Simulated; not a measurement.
## Molecular dynamics, with input and output: CH4MoO3 (part 1 of 3)

CH4MoO3, computed with RKS r2SCAN-d3bj/def2-SVP.

The geometry comes from this level: PBE0-D4/def2-TZVP.

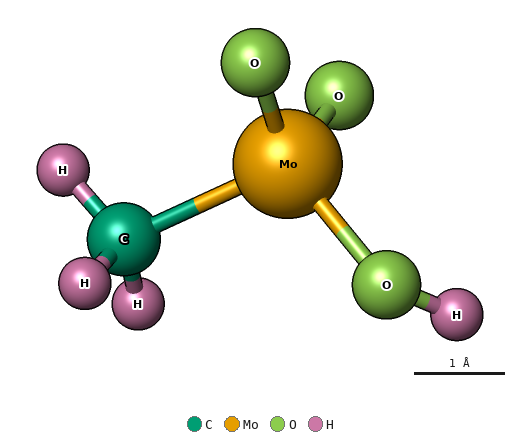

*The input geometry (ball-and-stick view, seen at a tilt). Sticks mark near contacts.*

Bond lengths as drawn: C–H 1.09 Å, C–Mo 2.10 Å, H–O 0.96 Å and Mo–O 1.68 to 1.87 Å.

The input
```yaml
crystal:
  periodic: [false, false, false]
  atoms:
    - {symbol: C, position_ang: [-0.840160, -0.934378, -0.498861]}
    - {symbol: Mo, position_ang: [0.651816, 0.489956, -0.104697]}
    - {symbol: O, position_ang: [0.721679, 1.460400, -1.469457]}
    - {symbol: O, position_ang: [2.079340, -0.373847, 0.052211]}
    - {symbol: O, position_ang: [0.169440, 1.445730, 1.425420]}
    - {symbol: H, position_ang: [-0.598398, -1.489845, -1.407185]}
    - {symbol: H, position_ang: [-0.907944, -1.630009, 0.341631]}
    - {symbol: H, position_ang: [-1.794700, -0.419214, -0.635170]}
    - {symbol: H, position_ang: [0.607428, 1.404907, 2.279008]}
basis:
  gaussian: {orbitals: def2-SVP}
hamiltonian: {xc: {name: r2SCAN}, dispersion: d3bj}
md: {timestep: 2 fs, n_steps: 50, ensemble: nvt_langevin, temperature: 1000, initial_velocities: maxwell_boltzmann, friction: 0.01, seed: 680}
```

Run as:
```bash
dft run in.yaml --threads 4 --pin off --events-out ev --progress --plain --max-ram 10444MiB
```

What the program printed
```
Warning: the engine holds no damping parameters fitted to this dispersion correction and functional, so the run takes those fitted to r2scan beside the three-body term, which d3bj leaves out (hamiltonian.dispersion, under Limitations)
Functional definition: r2SCAN
  name "r2SCAN"
  cite "Furness, Kaplan, Ning, Perdew & Sun, J. Phys. Chem. Lett. 11, 8208 (2020) doi:10.1021/acs.jpclett.0c02405"
  cite "Furness, Kaplan, Ning, Perdew & Sun, J. Phys. Chem. Lett. 11, 9248 (2020) doi:10.1021/acs.jpclett.0c03077"
  parent r2scan
  parameter k0 = 0.174
  parameter k1 = 0.065
  parameter a1 = 4.9479
  exchange = r2scan_x(k0 = k0, k1 = k1, a1 = a1)
  correlation = r2scan_c
1122 factors; their error is unknown
mean field evaluation 1: about -9073.5048 eV, gradient 1.1e2 eV
mean field evaluation 2: about -8863.0124 eV, gradient 3.1e2 eV
mean field evaluation 4: about -9093.0074 eV, gradient 2.9e1 eV
mean field evaluation 8: about -9094.6487 eV, gradient 1.8e0 eV
mean field evaluation 16: about -9094.6226 eV, gradient 3.9e-3 eV
mean field -9094.62262658 eV, -334.2212169703 hartree, gradient 6.2e-5 eV, S^2 0.000000; 0 other end points of the search recorded, 0 dependent functions left out
the calculation of the forces begins
reference -9094.62265319 eV, -334.2212179482 hartree; 24, 24 occupied and 83, 83 virtual orbitals, 1122 factors
md step     0: t =     0.00 fs  T =   888.9 K  F+E_penalty+E_count = -9094.67730978 eV  E_kin = 1.034080 eV  (33 SCF iters)
these checks for a lower state are left out or cut short: starts, cluster_reference, orbital_swaps, neighbouring_geometries, increment
1122 factors; their error is unknown
mean field -9094.48294253 eV, -334.2160836761 hartree, gradient 2.3e-5 eV, S^2 0.000000; 0 other end points of the search recorded, 0 dependent functions left out
the calculation of the forces begins
reference -9094.48296928 eV, -334.2160846590 hartree; 24, 24 occupied and 83, 83 virtual orbitals, 1122 factors
md step     1: t =     2.00 fs  T =   797.1 K  F+E_penalty+E_count = -9094.53770217 eV  E_kin = 0.927308 eV  (33 SCF iters, 23 dispersion substeps)
[... from here on the SCF iterations and repeated set-up lines of each step are left out, up to the last step ...]
md step     2: t =     4.00 fs  T =   653.7 K  F+E_penalty+E_count = -9094.37800264 eV  E_kin = 0.760494 eV  (34 SCF iters, 23 dispersion substeps)
md step     3: t =     6.00 fs  T =   600.4 K  F+E_penalty+E_count = -9094.20284418 eV  E_kin = 0.698437 eV  (34 SCF iters, 23 dispersion substeps)
md step     4: t =     8.00 fs  T =   528.9 K  F+E_penalty+E_count = -9094.20061296 eV  E_kin = 0.615234 eV  (34 SCF iters, 23 dispersion substeps)
md step     5: t =    10.00 fs  T =   545.3 K  F+E_penalty+E_count = -9094.27813095 eV  E_kin = 0.634347 eV  (34 SCF iters, 23 dispersion substeps)
md step     6: t =    12.00 fs  T =   545.0 K  F+E_penalty+E_count = -9094.32124345 eV  E_kin = 0.634045 eV  (34 SCF iters, 23 dispersion substeps)
md step     7: t =    14.00 fs  T =   533.5 K  F+E_penalty+E_count = -9094.34388241 eV  E_kin = 0.620691 eV  (35 SCF iters, 23 dispersion substeps)
md step     8: t =    16.00 fs  T =   442.6 K  F+E_penalty+E_count = -9094.31817088 eV  E_kin = 0.514948 eV  (34 SCF iters, 23 dispersion substeps)
md step     9: t =    18.00 fs  T =   397.2 K  F+E_penalty+E_count = -9094.18347807 eV  E_kin = 0.462026 eV  (35 SCF iters, 23 dispersion substeps)
md step    10: t =    20.00 fs  T =   404.8 K  F+E_penalty+E_count = -9094.21325196 eV  E_kin = 0.470910 eV  (35 SCF iters, 23 dispersion substeps)
md step    11: t =    22.00 fs  T =   439.5 K  F+E_penalty+E_count = -9094.16905089 eV  E_kin = 0.511340 eV  (35 SCF iters, 23 dispersion substeps)
md step    12: t =    24.00 fs  T =   466.4 K  F+E_penalty+E_count = -9094.21377870 eV  E_kin = 0.542529 eV  (35 SCF iters, 23 dispersion substeps)
md step    13: t =    26.00 fs  T =   539.3 K  F+E_penalty+E_count = -9094.23299363 eV  E_kin = 0.627379 eV  (34 SCF iters, 23 dispersion substeps)
md step    14: t =    28.00 fs  T =   590.6 K  F+E_penalty+E_count = -9094.19363728 eV  E_kin = 0.687108 eV  (35 SCF iters, 23 dispersion substeps)
md step    15: t =    30.00 fs  T =   579.0 K  F+E_penalty+E_count = -9094.13391814 eV  E_kin = 0.673621 eV  (34 SCF iters, 23 dispersion substeps)
md step    16: t =    32.00 fs  T =   555.2 K  F+E_penalty+E_count = -9094.03041557 eV  E_kin = 0.645887 eV  (34 SCF iters, 23 dispersion substeps)
md step    17: t =    34.00 fs  T =   618.1 K  F+E_penalty+E_count = -9094.10001879 eV  E_kin = 0.719009 eV  (34 SCF iters, 23 dispersion substeps)
md step    18: t =    36.00 fs  T =   665.8 K  F+E_penalty+E_count = -9094.18519740 eV  E_kin = 0.774593 eV  (35 SCF iters, 23 dispersion substeps)
md step    19: t =    38.00 fs  T =   733.1 K  F+E_penalty+E_count = -9094.21211722 eV  E_kin = 0.852869 eV  (34 SCF iters, 23 dispersion substeps)
md step    20: t =    40.00 fs  T =   587.5 K  F+E_penalty+E_count = -9094.14703390 eV  E_kin = 0.683436 eV  (35 SCF iters, 23 dispersion substeps)
md step    21: t =    42.00 fs  T =   629.3 K  F+E_penalty+E_count = -9094.10260736 eV  E_kin = 0.732089 eV  (36 SCF iters, 23 dispersion substeps)
md step    22: t =    44.00 fs  T =   606.6 K  F+E_penalty+E_count = -9094.02593580 eV  E_kin = 0.705728 eV  (36 SCF iters, 23 dispersion substeps)
md step    23: t =    46.00 fs  T =   684.7 K  F+E_penalty+E_count = -9094.14528096 eV  E_kin = 0.796564 eV  (35 SCF iters, 23 dispersion substeps)
md step    24: t =    48.00 fs  T =   772.5 K  F+E_penalty+E_count = -9094.22796130 eV  E_kin = 0.898680 eV  (34 SCF iters, 23 dispersion substeps)
md step    25: t =    50.00 fs  T =   770.4 K  F+E_penalty+E_count = -9094.21941252 eV  E_kin = 0.896248 eV  (34 SCF iters, 23 dispersion substeps)
md step    26: t =    52.00 fs  T =   788.5 K  F+E_penalty+E_count = -9094.30187703 eV  E_kin = 0.917237 eV  (35 SCF iters, 23 dispersion substeps)
md step    27: t =    54.00 fs  T =   682.7 K  F+E_penalty+E_count = -9094.07990923 eV  E_kin = 0.794185 eV  (34 SCF iters, 23 dispersion substeps)
md step    28: t =    56.00 fs  T =   612.2 K  F+E_penalty+E_count = -9094.04660177 eV  E_kin = 0.712205 eV  (35 SCF iters, 23 dispersion substeps)
md step    29: t =    58.00 fs  T =   683.8 K  F+E_penalty+E_count = -9094.16968058 eV  E_kin = 0.795479 eV  (35 SCF iters, 23 dispersion substeps)
md step    30: t =    60.00 fs  T =   663.4 K  F+E_penalty+E_count = -9094.09745205 eV  E_kin = 0.771746 eV  (35 SCF iters, 23 dispersion substeps)
md step    31: t =    62.00 fs  T =   822.6 K  F+E_penalty+E_count = -9094.43586063 eV  E_kin = 0.956963 eV  (34 SCF iters, 23 dispersion substeps)
md step    32: t =    64.00 fs  T =   702.4 K  F+E_penalty+E_count = -9094.26006498 eV  E_kin = 0.817131 eV  (34 SCF iters, 23 dispersion substeps)
md step    33: t =    66.00 fs  T =   609.7 K  F+E_penalty+E_count = -9094.14851052 eV  E_kin = 0.709344 eV  (34 SCF iters, 23 dispersion substeps)
md step    34: t =    68.00 fs  T =   444.7 K  F+E_penalty+E_count = -9094.05561491 eV  E_kin = 0.517320 eV  (35 SCF iters, 23 dispersion substeps)
md step    35: t =    70.00 fs  T =   437.8 K  F+E_penalty+E_count = -9094.01235126 eV  E_kin = 0.509318 eV  (34 SCF iters, 23 dispersion substeps)
md step    36: t =    72.00 fs  T =   597.8 K  F+E_penalty+E_count = -9094.17506213 eV  E_kin = 0.695489 eV  (36 SCF iters, 23 dispersion substeps)
md step    37: t =    74.00 fs  T =   642.3 K  F+E_penalty+E_count = -9094.28565031 eV  E_kin = 0.747184 eV  (36 SCF iters, 23 dispersion substeps)
md step    38: t =    76.00 fs  T =   682.9 K  F+E_penalty+E_count = -9094.18986324 eV  E_kin = 0.794400 eV  (35 SCF iters, 23 dispersion substeps)
md step    39: t =    78.00 fs  T =   650.1 K  F+E_penalty+E_count = -9094.16188576 eV  E_kin = 0.756254 eV  (35 SCF iters, 23 dispersion substeps)
md step    40: t =    80.00 fs  T =   578.0 K  F+E_penalty+E_count = -9093.93198069 eV  E_kin = 0.672441 eV  (34 SCF iters, 23 dispersion substeps)
md step    41: t =    82.00 fs  T =   761.6 K  F+E_penalty+E_count = -9094.07863510 eV  E_kin = 0.886032 eV  (34 SCF iters, 23 dispersion substeps)
md step    42: t =    84.00 fs  T =   933.3 K  F+E_penalty+E_count = -9094.12625669 eV  E_kin = 1.085774 eV  (34 SCF iters, 23 dispersion substeps)
md step    43: t =    86.00 fs  T =   947.9 K  F+E_penalty+E_count = -9094.24289363 eV  E_kin = 1.102762 eV  (34 SCF iters, 23 dispersion substeps)
md step    44: t =    88.00 fs  T =   920.7 K  F+E_penalty+E_count = -9094.12200520 eV  E_kin = 1.071123 eV  (34 SCF iters, 23 dispersion substeps)
md step    45: t =    90.00 fs  T =   840.9 K  F+E_penalty+E_count = -9093.87406826 eV  E_kin = 0.978228 eV  (35 SCF iters, 23 dispersion substeps)
md step    46: t =    92.00 fs  T =   911.9 K  F+E_penalty+E_count = -9093.99134034 eV  E_kin = 1.060820 eV  (34 SCF iters, 23 dispersion substeps)
md step    47: t =    94.00 fs  T =   755.6 K  F+E_penalty+E_count = -9093.79579906 eV  E_kin = 0.878987 eV  (36 SCF iters, 23 dispersion substeps)
md step    48: t =    96.00 fs  T =   945.5 K  F+E_penalty+E_count = -9094.03277045 eV  E_kin = 1.099883 eV  (35 SCF iters, 23 dispersion substeps)
md step    49: t =    98.00 fs  T =   921.6 K  F+E_penalty+E_count = -9093.99184728 eV  E_kin = 1.072134 eV  (35 SCF iters, 23 dispersion substeps)
these checks for a lower state are left out or cut short: starts, cluster_reference, orbital_swaps, neighbouring_geometries, increment
1122 factors; their error is unknown
mean field evaluation 416: about -9093.6198 eV, gradient 1.2e-1 eV
mean field -9093.58426186 eV, -334.1830577706 hartree, gradient 2.5e-5 eV, S^2 0.000000; 0 other end points of the search recorded, 0 dependent functions left out
the calculation of the forces begins
reference -9093.58428714 eV, -334.1830586994 hartree; 24, 24 occupied and 83, 83 virtual orbitals, 1122 factors
1122 factors; their error is unknown
mean field -9093.58426186 eV, -334.1830577706 hartree, gradient 3.3e-5 eV, S^2 0.000000; 1 other end points of the search recorded, 0 dependent functions left out
the calculation of the forces begins
reference -9093.58428714 eV, -334.1830586994 hartree; 24, 24 occupied and 83, 83 virtual orbitals, 1122 factors
md step    50: t =   100.00 fs  T =   698.1 K  F+E_penalty+E_count = -9093.63810796 eV  E_kin = 0.812090 eV  (33 SCF iters, 23 dispersion substeps)
```

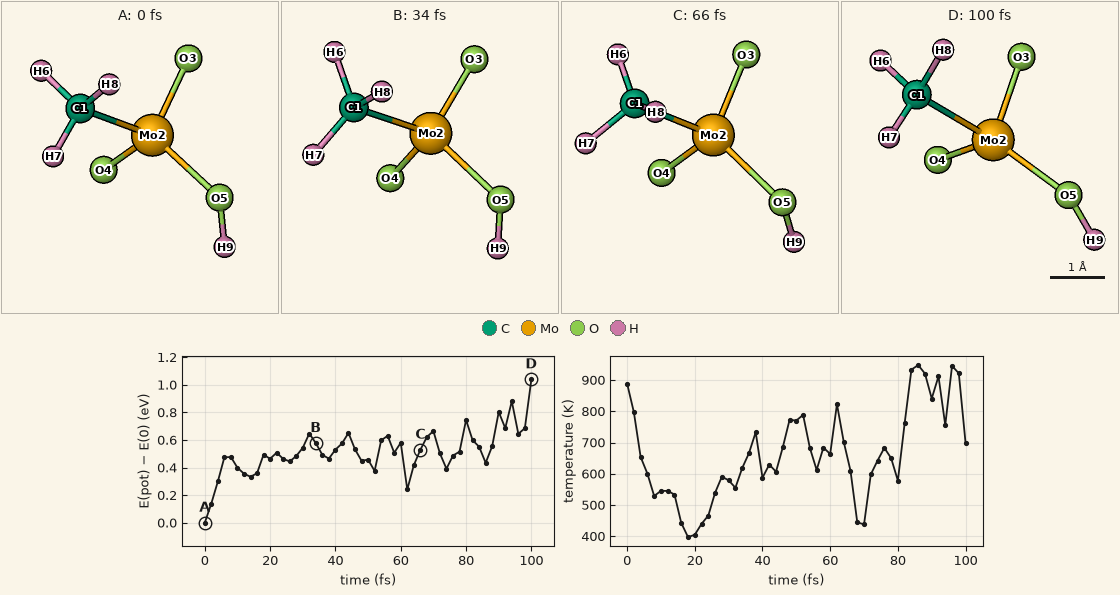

*Frames of the molecular dynamics (ball-and-stick, seen at a tilt) above the curves, on which the letters mark them.*

The trajectory kept here has 51 frames over 100 fs. The temperature starts at 889 K, ranges from 397 to 948 K and averages 731 K over the second half. The potential energy ends 1.039 eV above its first value. After an unweighted best fit of the last frame on the first, the root-mean-square displacement is 0.28 Å, and H9 has moved furthest (0.49 Å).

```
Total energy: -9093.63813323 eV, -334.1850375070 hartree
Atom 0 at    -1.030720    -1.205896    -0.434166 Å, force     0.478353     0.781239    -4.655027 eV/Å
Atom 1 at     0.473911     0.336582    -0.084495 Å, force     1.450910    -2.031038    -3.331384 eV/Å
Atom 2 at     0.667820     0.565760    -1.770697 Å, force    -0.267035     0.583400     1.659104 eV/Å
Atom 3 at     1.850334    -0.647721     0.272770 Å, force    -1.586257     1.396225     0.632616 eV/Å
Atom 4 at    -0.040155     1.936667     0.768410 Å, force     0.242937     0.136386     0.778225 eV/Å
Atom 5 at    -0.388479    -2.012267    -1.046020 Å, force    -1.337881     1.569454     1.438963 eV/Å
Atom 6 at    -1.314035    -1.565484     0.508116 Å, force    -1.077190    -0.994140     1.636135 eV/Å
Atom 7 at    -1.931150    -0.856726    -1.230494 Å, force     2.255383    -0.804468     2.514586 eV/Å
Atom 8 at     0.241297     2.564485     1.471717 Å, force    -0.159220    -0.637058    -0.673219 eV/Å
Dipole moment:    -0.375067     0.311851     0.625459 e Å
```

Trajectory as extended XYZ (Å, eV, eV/Å), 51 frames, from step=0 to step=50
```
9
Properties=species:S:1:pos:R:3:forces:R:3 step=0 time_fs=0.0 energy=-9094.67731 temperature=888.9
C    -0.8402   -0.9344   -0.4989    0.1972   0.2127   0.0698
Mo    0.6518    0.4900   -0.1047   -0.6282  -0.1370   0.3346
O     0.7217    1.4604   -1.4695    0.0503   0.4267  -0.6018
O     2.0793   -0.3738    0.0522    0.6520  -0.3750   0.0685
O     0.1694    1.4457    1.4254   -0.2070   0.0967  -0.1650
H    -0.5984   -1.4898   -1.4072    0.0691  -0.1755  -0.2810
H    -0.9079   -1.6300    0.3416   -0.0164  -0.2146   0.2478
H    -1.7947   -0.4192   -0.6352   -0.2860   0.1489  -0.0480
H     0.6074    1.4049    2.2790    0.1691   0.0171   0.3750
9
Properties=species:S:1:pos:R:3:forces:R:3 step=1 time_fs=2.0 energy=-9094.53770 temperature=797.1
C    -0.8654   -0.9459   -0.5049    2.3271  -1.0333  -0.6219
Mo    0.6475    0.4856   -0.1042   -0.4591  -0.0586  -0.1576
O     0.7256    1.4583   -1.4729    0.0154   0.2426  -0.3440
O     2.0830   -0.3658    0.0723    0.4888  -0.3777   0.0655
O     0.1981    1.4717    1.4182   -0.2583   0.0389  -0.0288
H    -0.6404   -1.4584   -1.5011   -0.0675   0.2161   1.2796
H    -0.8502   -1.6254    0.3827   -0.3979   0.1423  -0.6563
H    -1.7410   -0.3854   -0.6748   -1.7834   0.7879   0.1519
H     0.6022    1.3022    2.2754    0.1349   0.0417   0.3116
9
Properties=species:S:1:pos:R:3:forces:R:3 step=2 time_fs=4.0 energy=-9094.37800 temperature=653.7
C    -0.8821   -0.9606   -0.5129    1.1802   0.3908  -0.6889
Mo    0.6421    0.4818   -0.1029   -0.0546  -0.0802  -0.6674
O     0.7337    1.4557   -1.4768   -0.0349   0.0440  -0.0553
O     2.0896   -0.3591    0.0932    0.1196  -0.2576   0.0432
O     0.2247    1.4934    1.4115    0.2915  -0.4572   1.5168
H    -0.6879   -1.4142   -1.5427    0.0902  -0.1339   1.4300
H    -0.8013   -1.6138    0.4155   -0.7771   0.3139  -1.2579
H    -1.7565   -0.3139   -0.7190   -0.3117  -0.3612   0.8074
H     0.6114    1.2018    2.2857   -0.5033   0.5415  -1.1279
9
Properties=species:S:1:pos:R:3:forces:R:3 step=3 time_fs=6.0 energy=-9094.20284 temperature=600.4
C    -0.8943   -0.9750   -0.5183   -0.0419   2.5257  -0.3248
Mo    0.6365    0.4771   -0.1019    0.4753  -0.1357  -0.8687
O     0.7464    1.4502   -1.4781   -0.0938  -0.0847   0.1059
O     2.0992   -0.3528    0.1151   -0.3862  -0.0741  -0.0192
O     0.2526    1.5131    1.4082    0.3201  -0.8250   1.7890
H    -0.7267   -1.3661   -1.5334    0.3429  -0.8275   0.4071
H    -0.7860   -1.5898    0.4117   -0.8948  -0.1127  -0.9206
H    -1.7882   -0.2562   -0.7338    0.8643  -1.3300   1.2055
H     0.6117    1.1268    2.2698   -0.5860   0.8641  -1.3742
9
Properties=species:S:1:pos:R:3:forces:R:3 step=4 time_fs=8.0 energy=-9094.20061 temperature=528.9
C    -0.9085   -0.9826   -0.5184   -0.1065   3.6522  -0.3032
Mo    0.6316    0.4707   -0.1021    0.9697  -0.1366  -0.7280
O     0.7589    1.4417   -1.4774   -0.1344  -0.1497   0.1382
O     2.1070   -0.3502    0.1393   -0.8757   0.1054  -0.1235
O     0.2787    1.5322    1.4073   -0.2836  -0.4119   0.2090
H    -0.7553   -1.3372   -1.5172    0.4879  -1.2556  -0.5843
H    -0.8034   -1.5708    0.3776   -0.7201  -0.9871   0.2288
H    -1.7913   -0.2610   -0.6926    0.6558  -1.1351   1.0417
H     0.5981    1.0962    2.2166    0.0070   0.3184   0.1214
9
Properties=species:S:1:pos:R:3:forces:R:3 step=5 time_fs=10.0 energy=-9094.27813 temperature=545.3
C    -0.9234   -0.9784   -0.5169    1.5993   1.8807  -0.7900
Mo    0.6280    0.4641   -0.1023    1.3733  -0.1278  -0.5868
O     0.7715    1.4343   -1.4774   -0.1625  -0.2371   0.2043
O     2.1105   -0.3525    0.1641   -1.2456   0.2483  -0.2422
O     0.3010    1.5467    1.4047   -0.8381   0.2642  -1.3476
H    -0.7760   -1.3537   -1.5387    0.2556  -0.7612   0.3092
H    -0.8497   -1.5915    0.3591   -0.4764  -1.1147   0.3659
H    -1.7706   -0.3201   -0.6119   -1.0520   0.3084   0.4777
H     0.5914    1.0832    2.1720    0.5463  -0.4609   1.6095
```

Run time: the run behind this (9 atoms in its input) took 81 s (wall time) on 4 threads of Intel Xeon at 2.8 GHz. The host was shared with other jobs. The program was a development build.
